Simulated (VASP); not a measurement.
**SiC (Moissanite 3C): NMR shieldings**

Aim: NMR shielding tensors and field gradients of SiC (Moissanite 3C). The cell is of the zinc-blende type, one of the forms listed for this formula. The start is a cell from a database of measured crystal structures.

Main program and level: VASP 6.6.1; PBE; plane waves and PAW (Si, C), in the first sound run; inputs show where later runs differ.

### 1. Set-up

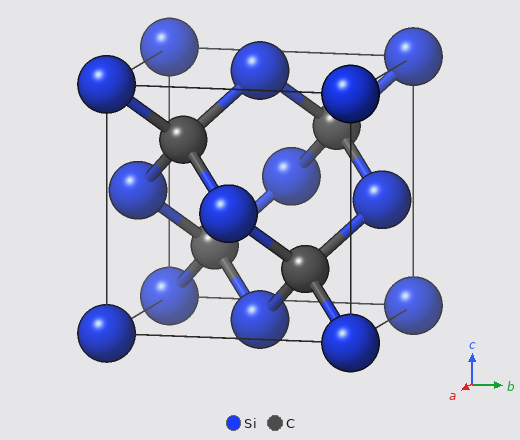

Start, viewed slightly off an axis; silicon blue, carbon dark grey. This picture shows the conventional cell, with its axes. Bonds to atoms that aren't drawn are left out. Some periodic images of atoms are drawn too.

### 2. Ground state

Linear response needs an insulator, so the gap is checked first.

The input, INCAR:

```
SYSTEM = SiC
PREC = Accurate
ENCUT = 520
EDIFF = 1E-07
NELM = 100
ISMEAR = 0
SIGMA = 0.01
LREAL = .FALSE.
ALGO = Normal
GGA = PE
NBANDS = 10
LORBIT = 11
LWAVE = .FALSE.
LCHARG = .FALSE.
KPAR = 2
```

The input, POSCAR:

```
SiC
1.0
    0.0000000000      2.1790000000      2.1790000000
    2.1790000000      0.0000000000      2.1790000000
    2.1790000000      2.1790000000      0.0000000000
Si C
1 1
Direct
    0.0000000000      0.0000000000      0.0000000000
    0.7500000000      0.7500000000      0.7500000000
```

The input, KPOINTS:

```
Automatic mesh
0
Gamma
7 7 7
0 0 0
```

Potentials, in the order of the species: Si and C (PBE family, release 64).

On the command line:

```console
$ mpirun -np 2 vasp_std
```

What it wrote:

```text
[banner, memory and clock lines left out]
running    2 mpi-ranks, on    1 nodes
 distrk:  each k-point on    1 cores,    2 groups
 distr:  one band on    1 cores,    1 groups

 POSCAR found type information on POSCAR SiC
 POSCAR found :  2 types and       2 ions
 LDA part: xc-table for (Slater+PW92), standard interpolation
 POSCAR, INCAR and KPOINTS ok, starting setup
 FFT: planning ... GRIDC
 FFT: planning ... GRID_SOFT
 FFT: planning ... GRID
 WAVECAR not read
 entering main loop
       N       E                     dE             d eps       ncg     rms          rms(c)
DAV:   1     0.531590874453E+01    0.53159E+01   -0.40639E+03   416   0.672E+02
DAV:   2    -0.162795778375E+02   -0.21595E+02   -0.21012E+02   560   0.115E+02
DAV:   3    -0.169091715390E+02   -0.62959E+00   -0.62858E+00   464   0.176E+01
DAV:   4    -0.169119329183E+02   -0.27614E-02   -0.27611E-02   472   0.143E+00
DAV:   5    -0.169119461263E+02   -0.13208E-04   -0.13208E-04   460   0.917E-02    0.881E+00
DAV:   6    -0.151126499290E+02    0.17993E+01   -0.67381E+00   414   0.125E+01    0.390E+00
DAV:   7    -0.150617674710E+02    0.50882E-01   -0.37705E-01   468   0.381E+00    0.178E+00
DAV:   8    -0.150541016602E+02    0.76658E-02   -0.20733E-02   412   0.103E+00    0.163E-01
DAV:   9    -0.150542427763E+02   -0.14112E-03   -0.14619E-03   526   0.234E-01    0.112E-01
DAV:  10    -0.150543508217E+02   -0.10805E-03   -0.21030E-04   442   0.973E-02    0.243E-02
DAV:  11    -0.150543529277E+02   -0.21059E-05   -0.37751E-05   446   0.343E-02    0.579E-03
DAV:  12    -0.150543533334E+02   -0.40574E-06   -0.15124E-06   426   0.832E-03    0.100E-03
DAV:  13    -0.150543533733E+02   -0.39925E-07   -0.72308E-08   296   0.210E-03
   1 F= -.15054353E+02 E0= -.15054353E+02  d E =-.137982E-61
```

Run time: 2.6 s. Hardware: 2 MPI ranks of AMD EPYC 7R43, shared host; peak memory 0.19 GiB.

The logs omit lines about the potential files and the build; timing stands in the text.

OUTCAR, selected parts (step 2):

```text
ion  position               nearest neighbor table
   1  0.000  0.000  0.000-   2 1.89   2 1.89   2 1.89   2 1.89
   2  0.750  0.750  0.750-   1 1.89   1 1.89   1 1.89   1 1.89

  LATTYP: Found a face centered cubic cell.
 ALAT       =     4.3580000000

 Subroutine GETGRP returns: Found 24 space group operations
 (whereof 24 operations were pure point group operations)

The static configuration has the point symmetry T_d .

 Found     20 irreducible k-points:

   k-points           NKPTS =     20   k-points in BZ     NKDIM =     20   number of bands    NBANDS=     10

   dimension x,y,z NGX =    24 NGY =   24 NGZ =   24
   dimension x,y,z NGXF=    48 NGYF=   48 NGZF=   48

   ENCUT  =  520.0 eV  38.22 Ry    6.18 a.u.   5.73  5.73  5.73*2*pi/ulx,y,z

   NELECT =       8.0000    total number of electrons

 k-points in reciprocal lattice and weights: Automatic mesh
   0.00000000  0.00000000  0.00000000       0.003
   0.14285714  0.00000000  0.00000000       0.023
   0.28571429  0.00000000  0.00000000       0.023
   0.42857143  0.00000000  0.00000000       0.023
   0.14285714  0.14285714  0.00000000       0.017
   0.28571429  0.14285714  0.00000000       0.070
   0.42857143  0.14285714  0.00000000       0.070
  -0.42857143  0.14285714  0.00000000       0.070
  -0.28571429  0.14285714  0.00000000       0.070
[...]
-0.42857143  0.42857143  0.14285714       0.070
  -0.28571429  0.42857143  0.14285714       0.070

 average (electrostatic) potential at core
       1 -80.3727       2 -44.7766

 E-fermi :   8.2249

 k-point     1 :       0.0000    0.0000    0.0000
  band No.  band energies     occupation
      1      -7.2948      2.00000
      2       8.1097      2.00000
      3       8.1097      2.00000
      4       8.1097      2.00000
      5      14.3433      0.00000
      6      15.4148      0.00000
      7      15.4148      0.00000
      8      15.4148      0.00000
      9      22.6139      0.00000
    ...

 k-point     2 :       0.1429    0.0000    0.0000
  band No.  band energies     occupation
      1      -6.8975      2.00000
      2       6.2572      2.00000
      3       7.8556      2.00000
      4       7.8556      2.00000
      5      14.5357      0.00000
      6      15.8427      0.00000
      7      15.8427      0.00000
      8      16.1562      0.00000
      9      21.2352      0.00000
    ...

 k-point     3 :       0.2857    0.0000    0.0000
  band No.  band energies     occupation
      1      -5.7485      2.00000
      2       2.9931      2.00000
      3       7.3940      2.00000
      4       7.3940      2.00000
      5      13.9562      0.00000
      6      15.9284      0.00000
      7      15.9284      0.00000
      8      17.7697      0.00000
      9      21.6203      0.00000
    ...

  Total        0.4168934      0.4168934      0.4168934     -0.0000000     -0.0000000      0.0000000
  in kB       32.2800306     32.2800306     32.2800306     -0.0000000     -0.0000000      0.0000000
  external PRESSURE =      32.2800306 kB  Pullay stress =       0.0000000 kB

  energy-cutoff  :      520.00
  volume of cell :       20.69
      direct lattice vectors                 reciprocal lattice vectors
     0.000000000  2.179000000  2.179000000    -0.229463056  0.229463056  0.229463056
     2.179000000  0.000000000  2.179000000     0.229463056 -0.229463056  0.229463056
     2.179000000  2.179000000  0.000000000     0.229463056  0.229463056 -0.229463056

 POSITION                                       TOTAL-FORCE (eV/Angst)
 -----------------------------------------------------------------------------------
      0.00000      0.00000      0.00000        -0.000000     -0.000000      0.000000
      3.26850      3.26850      3.26850         0.000000      0.000000     -0.000000
 -----------------------------------------------------------------------------------
    total drift:                               -0.000000     -0.000000     -0.000000

  FREE ENERGIE OF THE ION-ELECTRON SYSTEM (eV)
  ---------------------------------------------------
  free  energy   TOTEN  =       -15.0543533733 eV

  energy  without entropy=      -15.0543533733  energy(sigma->0) =      -15.05435337

 total charge
# of ion       s       p       d       tot
------------------------------------------
    1        0.707   0.972   0.000   1.680
    2        0.837   1.710   0.000   2.547
--------------------------------------------------
tot          1.544   2.682   0.000   4.226

[... 3 further parts left out ...]
```

The gap is read on the k-mesh alone, so it is an upper bound where the band edges lie off the mesh.

A gap read on the k-mesh alone can miss the band edges.

This step gave:

- free energy (TOTEN): -15.05 eV
- Fermi energy: 8.225 eV
- pressure: 3.228 GPa
- gap on the k-mesh: 1.595 eV
- least direct gap on the k-mesh: 4.672 eV

The cell has a gap of 1.60 eV on this mesh and a pressure of +3.2 GPa, which holds the misfit of the given cell and coordinates with this functional, and any error of cutoff, mesh and data sets.

[end of part 1 of 3]

[Lines on the potential files, build, host, timing and source positions are cut from VASP's logs without a mark.]

[Logs are printed without paths, hosts, clocks, repeated set-up lines and the standing remarks that a program may print on its own settings, such as how far it seeks lower states.]

[Hosts, paths, dates, database ids (printed as entryN), source tags and the programs' standing remarks are cut or masked in the printed files.]
